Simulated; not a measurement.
# C5H11FGeO2: single points with varied inputs

Aim: run C5H11FGeO2 under a spread of inputs, and see what each costs and gives.

The runs use an electronic-structure code, Gaussian basis; the settings change from run to run.

## Step 1: The relaxed structure

The structure was relaxed beforehand with PBE0-D4 in a triple-zeta def2 set.

SMILES `C=C[CH2][Ge]([F])([O]C)[O]C`, 20 atoms, charge 0, spin multiplicity 1.

Atoms are counted from 1 here; the program's logs count them from 0.

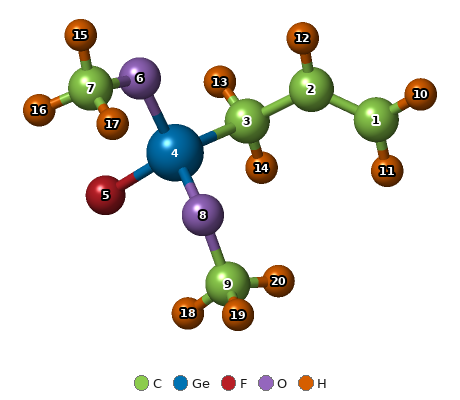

The geometry (carbon green, germanium blue, fluorine red, oxygen purple, hydrogen orange); atoms are numbered from 1 in the order of the file.

Coordinates:

```mol
C5H11FGeO2
  3D, bonds by distance, orders not assigned

 20 19  0  0  0  0  0  0  0  0999 V2000
   -0.6964    1.1797   -2.7481 C   0  0
   -1.0678    1.3032   -1.4812 C   0  0
   -1.6056    0.1959   -0.6436 C   0  0
   -0.3544   -0.3256    0.7439 Ge  0  0
   -1.0069   -1.7054    1.5850 F   0  0
   -0.1391    0.9835    1.8814 O   0  0
    0.8171    0.8894    2.9220 C   0  0
    1.2530   -0.8110    0.2254 O   0  0
    1.4242   -1.9380   -0.6075 C   0  0
   -0.2961    2.0200   -3.3021 H   0  0
   -0.7810    0.2350   -3.2768 H   0  0
   -0.9627    2.2666   -0.9880 H   0  0
   -2.5194    0.4888   -0.1186 H   0  0
   -1.8280   -0.6933   -1.2378 H   0  0
    0.8429    1.8545    3.4313 H   0  0
    0.5413    0.1185    3.6488 H   0  0
    1.8158    0.6685    2.5340 H   0  0
    0.9914   -2.8423   -0.1667 H   0  0
    2.4968   -2.0965   -0.7357 H   0  0
    0.9832   -1.7818   -1.5996 H   0  0
  1  2  8  0
  2  3  8  0
  3  4  8  0
  4  5  8  0
  4  6  8  0
  6  7  8  0
  4  8  8  0
  8  9  8  0
  1 10  8  0
  1 11  8  0
  2 12  8  0
  3 13  8  0
  3 14  8  0
  7 15  8  0
  7 16  8  0
  7 17  8  0
  9 18  8  0
  9 19  8  0
  9 20  8  0
M  END
```

## Step 2: SPW92/6-31G*

Set apart from the defaults: unrestricted orbitals, the search for lower states set to light.

Input file in.yaml:

```yaml
crystal:
  periodic: [false, false, false]
  atoms:
    - {symbol: C, position_ang: [-0.696394, 1.179661, -2.748122]}
    - {symbol: C, position_ang: [-1.067823, 1.303182, -1.481158]}
    - {symbol: C, position_ang: [-1.605615, 0.195932, -0.643634]}
    - {symbol: Ge, position_ang: [-0.354404, -0.325593, 0.743933]}
    - {symbol: F, position_ang: [-1.006908, -1.705417, 1.585008]}
    - {symbol: O, position_ang: [-0.139079, 0.983479, 1.881386]}
    - {symbol: C, position_ang: [0.817123, 0.889396, 2.921982]}
    - {symbol: O, position_ang: [1.253025, -0.810995, 0.225387]}
    - {symbol: C, position_ang: [1.424241, -1.937953, -0.607512]}
    - {symbol: H, position_ang: [-0.296090, 2.019951, -3.302060]}
    - {symbol: H, position_ang: [-0.781004, 0.234961, -3.276760]}
    - {symbol: H, position_ang: [-0.962651, 2.266637, -0.988000]}
    - {symbol: H, position_ang: [-2.519385, 0.488776, -0.118559]}
    - {symbol: H, position_ang: [-1.827967, -0.693325, -1.237772]}
    - {symbol: H, position_ang: [0.842857, 1.854467, 3.431267]}
    - {symbol: H, position_ang: [0.541323, 0.118543, 3.648774]}
    - {symbol: H, position_ang: [1.815824, 0.668470, 2.533991]}
    - {symbol: H, position_ang: [0.991370, -2.842313, -0.166693]}
    - {symbol: H, position_ang: [2.496766, -2.096490, -0.735692]}
    - {symbol: H, position_ang: [0.983190, -1.781766, -1.599565]}
basis:
  gaussian: {orbitals: "6-31G*"}
magnetization: {spin_polarized: true, initial_magnetization: 0}
hamiltonian: {xc: {name: SPW92}}
scf: {lower_state_search: light}
output: {forces: true}
```

Command:

```bash
$ dft run in.yaml --threads 5 --pin off --events-out ev --progress --plain --max-ram 66560MiB --backend cpu
```

The log of the run, shortened:

```text
Functional definition: SPW92
  name "SPW92"
  cite "Dirac, Proc. Camb. Phil. Soc. 26, 376 (1930) doi:10.1017/S0305004100016108"
  cite "Slater, Phys. Rev. 81, 385 (1951) doi:10.1103/PhysRev.81.385"
  cite "Perdew & Wang, Phys. Rev. B 45, 13244 (1992) doi:10.1103/PhysRevB.45.13244"
[...]
2076 factors; their error is unknown
[...]
mean field -68504.05774392 eV, -2517.4776883709 hartree, gradient 2.1e-5 eV, S^2 0.000000; 0 other end points of the search recorded, 0 dependent functions left out
[...]
reference -68504.05778204 eV, -2517.4776897720 hartree; 49, 49 occupied and 128, 128 virtual orbitals, 2076 factors
Total energy: -68504.05778204 eV, -2517.4776897720 hartree
Atom 0 at    -0.696394     1.179661    -2.748122 Å, force     0.030153    -0.020662    -0.074402 eV/Å
Atom 1 at    -1.067823     1.303182    -1.481158 Å, force    -0.166109    -0.456286     0.460357 eV/Å
Atom 2 at    -1.605615     0.195932    -0.643634 Å, force     0.514255     0.388872     0.015978 eV/Å
Atom 3 at    -0.354404    -0.325593     0.743933 Å, force    -0.211534    -0.183762    -0.102218 eV/Å
Atom 4 at    -1.006908    -1.705417     1.585008 Å, force     0.031337     0.037562    -0.039843 eV/Å
Atom 5 at    -0.139079     0.983479     1.881386 Å, force    -0.071017     0.211389     0.013129 eV/Å
Atom 6 at     0.817123     0.889396     2.921982 Å, force    -0.337924    -0.120395    -0.492024 eV/Å
Atom 7 at     1.253025    -0.810995     0.225387 Å, force     0.283436     0.060518     0.038162 eV/Å
Atom 8 at     1.424241    -1.937953    -0.607512 Å, force    -0.252678     0.459294     0.346979 eV/Å
Atom 9 at    -0.296090     2.019951    -3.302060 Å, force     0.171034     0.353390    -0.259974 eV/Å
Atom 10 at    -0.781004     0.234961    -3.276760 Å, force    -0.038749    -0.423186    -0.234352 eV/Å
Atom 11 at    -0.962651     2.266637    -0.988000 Å, force     0.038397     0.408405     0.252947 eV/Å
Atom 12 at    -2.519385     0.488776    -0.118559 Å, force    -0.338837     0.094134     0.265109 eV/Å
Atom 13 at    -1.827967    -0.693325    -1.237772 Å, force    -0.039349    -0.400391    -0.228537 eV/Å
Atom 14 at     0.842857     1.854467     3.431267 Å, force     0.003310     0.397487     0.203627 eV/Å
Atom 15 at     0.541323     0.118543     3.648774 Å, force    -0.102937    -0.313173     0.314777 eV/Å
Atom 16 at     1.815824     0.668470     2.533991 Å, force     0.421894    -0.112039    -0.179132 eV/Å
Atom 17 at     0.991370    -2.842313    -0.166693 Å, force    -0.179778    -0.387768     0.183680 eV/Å
Atom 18 at     2.496766    -2.096490    -0.735692 Å, force     0.442137    -0.064395    -0.052471 eV/Å
Atom 19 at     0.983190    -1.781766    -1.599565 Å, force    -0.197041     0.071005    -0.431790 eV/Å
Dipole moment:     0.037647     0.015383    -0.307009 e Å
```

It took 12 s on 5 threads of AMD EPYC 7R13, shared host.

Largest force 0.669 eV/Å, dipole 1.49 D, ⟨S²⟩ 0.000.

## Step 3: RPA/aug-cc-pVDZ

Options: relativity set to none.

in.yaml, as its differences from that of step 2:

```diff
@@ -24,6 +24,4 @@
 basis:
-  gaussian: {orbitals: "6-31G*"}
-magnetization: {spin_polarized: true, initial_magnetization: 0}
-hamiltonian: {xc: {name: SPW92}}
-scf: {lower_state_search: light}
-output: {forces: true}
+  gaussian: {orbitals: aug-cc-pVDZ}
+hamiltonian: {xc: {name: HF}, pseudopotentials: {relativity: none}}
+correlation: {method: rpa}
```

Command:

```bash
$ dft run in.yaml --threads 5 --pin off --events-out ev --progress --plain --max-ram 66560MiB --backend cuda --devices 0, --max-vram 37GiB
```

The log of the run:

```text
Functional definition: HF
  name "HF"
  cite "Fock, Z. Phys. 61, 126 (1930) doi:10.1007/BF01340294"
  parent pbe
  exchange = exact_x
  correlation = 0
3170 factors; integrals over basis functions are off by at most 8.4e-4 eV
mean field evaluation 1: about -68575.0612 eV, gradient 5.7e1 eV
mean field evaluation 2: about -68575.1279 eV, gradient 5.7e1 eV
mean field evaluation 4: about -68582.3861 eV, gradient 5.9e0 eV
mean field evaluation 8: about -68582.4884 eV, gradient 3.2e-1 eV
mean field -68582.48986163 eV, -2520.3600155337 hartree, gradient 3.2e-6 eV, S^2 0.000000; 0 other end points of the search recorded, 0 dependent functions left out
17 core orbitals not correlated: weight in the atoms' cores, before any rotation towards them, 1.000 or more for the frozen orbitals, at most 0.000 for the correlated occupied ones
reference -68582.48986163 eV, -2520.3600155337 hartree; 32, 32 occupied and 270, 270 virtual orbitals, 3170 factors
Total energy: -68627.22035152 eV, -2522.0038307177 hartree
```

It took 8.5 s on 1 × H100 (card shared with other runs) with 5 threads of AMD EPYC 7R13, shared host; peak host memory 2 GiB.

## Step 4: BHLYP/ANO-RCC-VTZP

Options: density fitting with def2-universal-jkfit, a grid of angular degree 11.

in.yaml, as its differences from that of step 3:

```diff
@@ -24,4 +24,4 @@
 basis:
-  gaussian: {orbitals: aug-cc-pVDZ}
-hamiltonian: {xc: {name: HF}, pseudopotentials: {relativity: none}}
-correlation: {method: rpa}
+  gaussian: {orbitals: ANO-RCC-VTZP, fitting: {mean_field: def2-universal-jkfit}, final_grid: {core_spheres: 5, valence_spheres: 4, degree: 11}}
+hamiltonian: {xc: {name: BHLYP}}
+output: {forces: true}
```

Launched as before.

The log of the run, shortened:

```text
Functional definition: BHLYP
  name "BHLYP"
  cite "Becke, J. Chem. Phys. 98, 1372 (1993) doi:10.1063/1.464304"
  cite "Becke, Phys. Rev. A 38, 3098 (1988) doi:10.1103/PhysRevA.38.3098"
  cite "Lee, Yang & Parr, Phys. Rev. B 37, 785 (1988) doi:10.1103/PhysRevB.37.785"
[...]
1070 factors; integrals over basis functions are off by at most 5.1e-1 eV
[...]
mean field -69294.03011647 eV, -2546.5086375997 hartree, gradient 2.3e-5 eV, S^2 0.000000; 0 other end points of the search recorded, 0 dependent functions left out
[...]
reference -69294.03045360 eV, -2546.5086499890 hartree; 49, 49 occupied and 388, 388 virtual orbitals, 1070 factors
Total energy: -69294.03045360 eV, -2546.5086499890 hartree
Relativity: scalar
Atom 0 at    -0.696394     1.179661    -2.748122 Å, force    -0.048737     0.066651     0.140172 eV/Å
[...]
Atom 10 at    -0.781004     0.234961    -3.276760 Å, force     0.008732     0.310429     0.271764 eV/Å
Atom 11 at    -0.962651     2.266637    -0.988000 Å, force     0.007998    -0.297373    -0.253207 eV/Å
Atom 12 at    -2.519385     0.488776    -0.118559 Å, force     0.383725    -0.136813    -0.074673 eV/Å
Atom 13 at    -1.827967    -0.693325    -1.237772 Å, force    -0.000004     0.234674     0.227653 eV/Å
Atom 14 at     0.842857     1.854467     3.431267 Å, force    -0.034295    -0.294260    -0.166426 eV/Å
Atom 15 at     0.541323     0.118543     3.648774 Å, force     0.029654     0.228206    -0.229346 eV/Å
Atom 16 at     1.815824     0.668470     2.533991 Å, force    -0.366240     0.106652     0.107554 eV/Å
Atom 17 at     0.991370    -2.842313    -0.166693 Å, force     0.166634     0.262890    -0.125708 eV/Å
Atom 18 at     2.496766    -2.096490    -0.735692 Å, force    -0.365965     0.099257     0.094103 eV/Å
Atom 19 at     0.983190    -1.781766    -1.599565 Å, force     0.142618    -0.047699     0.319219 eV/Å
Dipole moment:     0.036053     0.059690    -0.374936 e Å
```

Run time: 18 s. Hardware: 1 × H100 (card shared with other runs) with 5 threads of AMD EPYC 7R13, shared host; peak host memory 1.5 GiB.

Largest force 0.440 eV/Å, dipole 1.83 D.

## Step 5: rPW86-PBE/def2-mTZVPP

Options: multiplicity 3, restricted open-shell orbitals, density fitting with cc-pVTZ-jkfit, a grid of angular degree 11, a point charge of -1.00 e beside it, D4 dispersion, the search for lower states set to off.

in.yaml, as its differences from that of step 4:

```diff
@@ -24,4 +24,6 @@
 basis:
-  gaussian: {orbitals: ANO-RCC-VTZP, fitting: {mean_field: def2-universal-jkfit}, final_grid: {core_spheres: 5, valence_spheres: 4, degree: 11}}
-hamiltonian: {xc: {name: BHLYP}}
+  gaussian: {orbitals: def2-mTZVPP, fitting: {mean_field: cc-pVTZ-jkfit}, final_grid: {core_spheres: 5, valence_spheres: 4, degree: 11}, point_charges: [{charge: -1.00, position_ang: [6.403, 0.628, 0.338]}]}
+magnetization: {spin_polarized: false, initial_magnetization: 2}
+hamiltonian: {xc: {name: rPW86-PBE}, dispersion: d4}
+scf: {lower_state_search: off}
 output: {forces: true}
```

Command:

```bash
$ dft run in.yaml --threads 5 --pin off --events-out ev --progress --plain --max-ram 66560MiB --backend cpu
```

The log of the run, shortened:

```text
Functional definition: rPW86-PBE
  name "rPW86-PBE"
  cite "Murray, Lee & Langreth, J. Chem. Theory Comput. 5, 2754 (2009) doi:10.1021/ct900365q"
  cite "Perdew, Burke & Ernzerhof, Phys. Rev. Lett. 77, 3865 (1996) doi:10.1103/PhysRevLett.77.3865"
  parent pbe
[...]
1169 factors; integrals over basis functions are off by at most 2.1e-1 eV
[...]
mean field -68741.39482639 eV, -2526.1996652788 hartree, gradient 3.3e-6 eV, S^2 2.000000; 0 other end points of the search recorded, 0 dependent functions left out
[...]
reference -68741.39489740 eV, -2526.1996678885 hartree; 50, 48 occupied and 208, 210 virtual orbitals, 1169 factors
Total energy: -68741.94052249 eV, -2526.2197192408 hartree
Atom 0 at    -0.696394     1.179661    -2.748122 Å, force     2.620960    -1.045465    -8.558116 eV/Å
Atom 1 at    -1.067823     1.303182    -1.481158 Å, force    -2.971646     0.683822     9.191410 eV/Å
[...]
Atom 12 at    -2.519385     0.488776    -0.118559 Å, force     0.118566    -0.080366     0.500649 eV/Å
Atom 13 at    -1.827967    -0.693325    -1.237772 Å, force    -0.095890    -0.312075     0.032281 eV/Å
Atom 14 at     0.842857     1.854467     3.431267 Å, force     0.001917     0.241885     0.109307 eV/Å
Atom 15 at     0.541323     0.118543     3.648774 Å, force    -0.078942    -0.121694     0.153983 eV/Å
Atom 16 at     1.815824     0.668470     2.533991 Å, force     0.196537     0.034287    -0.066796 eV/Å
Atom 17 at     0.991370    -2.842313    -0.166693 Å, force    -0.040490    -0.283049     0.059579 eV/Å
Atom 18 at     2.496766    -2.096490    -0.735692 Å, force     0.160487     0.125669     0.089301 eV/Å
Atom 19 at     0.983190    -1.781766    -1.599565 Å, force    -0.062346     0.000360    -0.258654 eV/Å
Dipole moment:     0.317237     0.017657    -0.232085 e Å
Checks for a lower state left out: stability, starts, cluster_reference, orbital_swaps, neighbouring_geometries, increment
```

It took 16 s on 5 threads of AMD EPYC 7R13, shared host.

Largest force 9.684 eV/Å, dipole 1.89 D.

## Step 6: B97/STO-3G

Options: unrestricted orbitals.

in.yaml, as its differences from that of step 5:

```diff
@@ -24,6 +24,5 @@
 basis:
-  gaussian: {orbitals: def2-mTZVPP, fitting: {mean_field: cc-pVTZ-jkfit}, final_grid: {core_spheres: 5, valence_spheres: 4, degree: 11}, point_charges: [{charge: -1.00, position_ang: [6.403, 0.628, 0.338]}]}
-magnetization: {spin_polarized: false, initial_magnetization: 2}
-hamiltonian: {xc: {name: rPW86-PBE}, dispersion: d4}
-scf: {lower_state_search: off}
+  gaussian: {orbitals: STO-3G}
+magnetization: {spin_polarized: true, initial_magnetization: 0}
+hamiltonian: {xc: {name: B97}}
 output: {forces: true}
```

The command is unchanged.

The log of the run, shortened:

```text
Functional definition: B97
  name "B97"
  cite "Becke, J. Chem. Phys. 107, 8554 (1997) doi:10.1063/1.475007"
[...]
      + integral(e_c_pw_opposite_spin*poly(b97_u_opposite, cos0, cos1, cos2))
918 factors; integrals over basis functions are off by at most 4.1e-5 eV
[...]
mean field -67876.31174016 eV, -2494.4084482343 hartree, gradient 5.8e-5 eV, S^2 0.000000; 0 other end points of the search recorded, 0 dependent functions left out
[...]
reference -67876.31176208 eV, -2494.4084490399 hartree; 49, 49 occupied and 20, 20 virtual orbitals, 918 factors
Total energy: -67876.31176208 eV, -2494.4084490399 hartree
Atom 0 at    -0.696394     1.179661    -2.748122 Å, force     0.097445    -0.025752    -0.375585 eV/Å
Atom 1 at    -1.067823     1.303182    -1.481158 Å, force    -0.030832     0.512165    -0.280025 eV/Å
[...]
Atom 10 at    -0.781004     0.234961    -3.276760 Å, force    -0.019795    -0.378743    -0.291241 eV/Å
Atom 11 at    -0.962651     2.266637    -0.988000 Å, force     0.025906     0.530860     0.296061 eV/Å
Atom 12 at    -2.519385     0.488776    -0.118559 Å, force    -0.452892     0.220131    -0.056084 eV/Å
Atom 13 at    -1.827967    -0.693325    -1.237772 Å, force    -0.173235    -0.156870    -0.332031 eV/Å
Atom 14 at     0.842857     1.854467     3.431267 Å, force     0.123053     0.662513     0.474240 eV/Å
Atom 15 at     0.541323     0.118543     3.648774 Å, force     0.070900    -0.543758     0.772103 eV/Å
Atom 16 at     1.815824     0.668470     2.533991 Å, force     0.932315    -0.161247     0.043471 eV/Å
Atom 17 at     0.991370    -2.842313    -0.166693 Å, force    -0.242237    -0.906609     0.056615 eV/Å
Atom 18 at     2.496766    -2.096490    -0.735692 Å, force     0.781107    -0.240677    -0.167505 eV/Å
Atom 19 at     0.983190    -1.781766    -1.599565 Å, force    -0.248388    -0.215313    -0.823973 eV/Å
Dipole moment:    -0.026612    -0.121958    -0.057310 e Å
```

Wall time 12 s (5 threads of AMD EPYC 7R13, shared host).

Largest force 2.438 eV/Å, dipole 0.66 D, ⟨S²⟩ 0.000.

## Step 7: rPW86-PBE/def2-TZVPD

in.yaml, as its differences from that of step 6:

```diff
@@ -24,5 +24,4 @@
 basis:
-  gaussian: {orbitals: STO-3G}
-magnetization: {spin_polarized: true, initial_magnetization: 0}
-hamiltonian: {xc: {name: B97}}
+  gaussian: {orbitals: def2-TZVPD}
+hamiltonian: {xc: {name: rPW86-PBE}}
 output: {forces: true}
```

Command:

```bash
$ dft run in.yaml --threads 5 --pin off --events-out ev --progress --plain --max-ram 66560MiB --backend cuda --devices 0, --max-vram 37GiB
```

The log of the run, shortened:

```text
Functional definition: rPW86-PBE
  name "rPW86-PBE"
  cite "Murray, Lee & Langreth, J. Chem. Theory Comput. 5, 2754 (2009) doi:10.1021/ct900365q"
  cite "Perdew, Burke & Ernzerhof, Phys. Rev. Lett. 77, 3865 (1996) doi:10.1103/PhysRevLett.77.3865"
  parent pbe
[...]
2369 factors; their error is unknown
[...]
mean field -68746.43132939 eV, -2526.3847533503 hartree, gradient 1.5e-5 eV, S^2 0.000000; 0 other end points of the search recorded, 0 dependent functions left out
[...]
reference -68746.43150850 eV, -2526.3847599324 hartree; 49, 49 occupied and 409, 409 virtual orbitals, 2369 factors
Total energy: -68746.43150850 eV, -2526.3847599324 hartree
Atom 0 at    -0.696394     1.179661    -2.748122 Å, force     0.135666     0.000097    -0.451825 eV/Å
Atom 1 at    -1.067823     1.303182    -1.481158 Å, force    -0.087604     0.149329     0.306003 eV/Å
[...]
Atom 10 at    -0.781004     0.234961    -3.276760 Å, force    -0.002531    -0.103916    -0.092430 eV/Å
Atom 11 at    -0.962651     2.266637    -0.988000 Å, force     0.002421     0.119243     0.067026 eV/Å
Atom 12 at    -2.519385     0.488776    -0.118559 Å, force    -0.111605     0.018599     0.068636 eV/Å
Atom 13 at    -1.827967    -0.693325    -1.237772 Å, force    -0.034562    -0.109709    -0.062367 eV/Å
Atom 14 at     0.842857     1.854467     3.431267 Å, force     0.014101     0.124441     0.080203 eV/Å
Atom 15 at     0.541323     0.118543     3.648774 Å, force    -0.015704    -0.097711     0.122387 eV/Å
Atom 16 at     1.815824     0.668470     2.533991 Å, force     0.150744    -0.022088    -0.020674 eV/Å
Atom 17 at     0.991370    -2.842313    -0.166693 Å, force    -0.045507    -0.145202     0.036280 eV/Å
Atom 18 at     2.496766    -2.096490    -0.735692 Å, force     0.145894    -0.036005    -0.027459 eV/Å
Atom 19 at     0.983190    -1.781766    -1.599565 Å, force    -0.053044    -0.007041    -0.154295 eV/Å
Dipole moment:     0.036451     0.058700    -0.310478 e Å
```

Run time: 13 s. Hardware: 1 × H100 (card shared with other runs) with 5 threads of AMD EPYC 7R13, shared host.

Largest force 1.139 eV/Å, dipole 1.53 D.

## Step 8: wB97X-V/STO-3G

Options: unrestricted orbitals, high accuracy.

in.yaml, as its differences from that of step 7:

```diff
@@ -24,4 +24,5 @@
 basis:
-  gaussian: {orbitals: def2-TZVPD}
-hamiltonian: {xc: {name: rPW86-PBE}}
-output: {forces: true}
+  gaussian: {orbitals: STO-3G}
+magnetization: {spin_polarized: true, initial_magnetization: 0}
+hamiltonian: {xc: {name: wB97X-V}}
+accuracy: high
```

Command:

```bash
$ dft run in.yaml --threads 5 --pin off --events-out ev --progress --plain --max-ram 66560MiB --backend cpu
```

The log of the run, shortened:

```text
Functional definition: wB97X-V
  name "wB97X-V"
  cite "Mardirossian & Head-Gordon, Phys. Chem. Chem. Phys. 16, 9904 (2014) doi:10.1039/C3CP54374A"
  cite "Becke, J. Chem. Phys. 107, 8554 (1997) doi:10.1063/1.475007"
  cite "Vydrov & Van Voorhis, J. Chem. Phys. 133, 244103 (2010) doi:10.1063/1.3521275"
[...]
      + integral(e_c_pw_opposite_spin*poly(b97_u_opposite, cos0, cos1)) + vv10(b, c)
1492 factors; integrals over basis functions are off by at most 7.9e-9 eV
419 factors; integrals over basis functions are off by at most 9.7e-10 eV
[...]
mean field -67875.31430554 eV, -2494.3717931881 hartree, gradient 9.1e-8 eV, S^2 0.000000; 0 other end points of the search recorded, 0 dependent functions left out
reference -67875.31430537 eV, -2494.3717931819 hartree; 49, 49 occupied and 20, 20 virtual orbitals, 1492 factors
Total energy: -67875.31430537 eV, -2494.3717931819 hartree
```

It took 46 s on 5 threads of AMD EPYC 7R13, shared host; peak memory 1.2 GiB.

⟨S²⟩ 0.000.

(Part 1 of 2 ends here.)
